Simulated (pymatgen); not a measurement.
# The Debye–Waller factor in a powder pattern: CdMo₆S₈

CdMo₆S₈ in the trigonal space group R3̄, with a = 9.488 Å and c = 10.870 Å (computed by DFT). The lines were computed for Co Kα radiation (1.7903 Å) by kinematic theory, once with the atoms at rest and then with B factors that average 1.26 Å², 2.52 Å² and 5.04 Å². Each pattern is scaled to its strongest line; the right panel compares each line with its height for atoms at rest, relative to the line at the lowest angle.

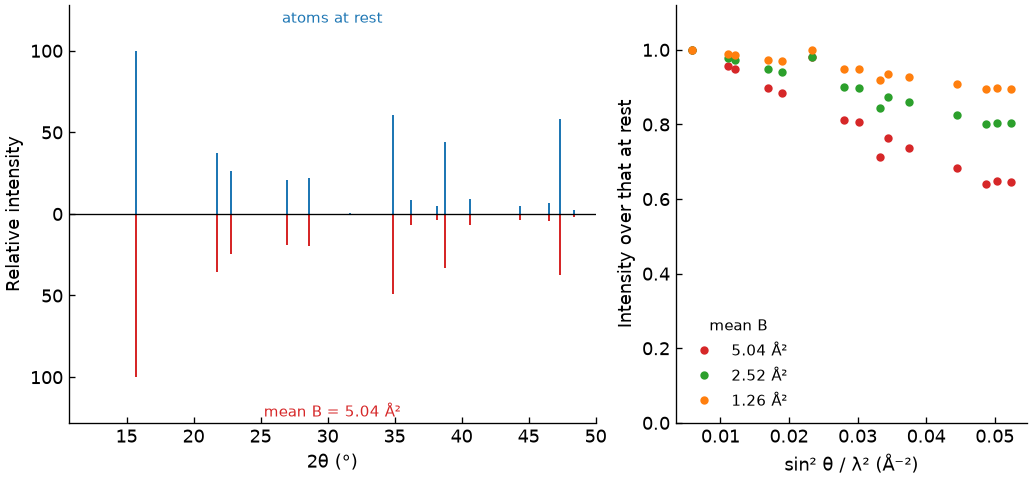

Thermal motion leaves every line where it is and weakens it by exp(−2B sin² θ/λ²), the more the higher the angle. (033) at 48.37°, the line at the highest angle that all runs share, keeps 65 % of its intensity when B averages 5.04 Å², measured against (101) at 15.70°. The formula with that mean B gives 63 %. The run says nothing on whether this crystal structure is the stable one.

What the underlying runs cost (pymatgen, X-ray powder pattern, CdMo6S8): 4 runs, 1.2 to 1.3 s each, on 1 thread of Arm Neoverse V2, shared host.
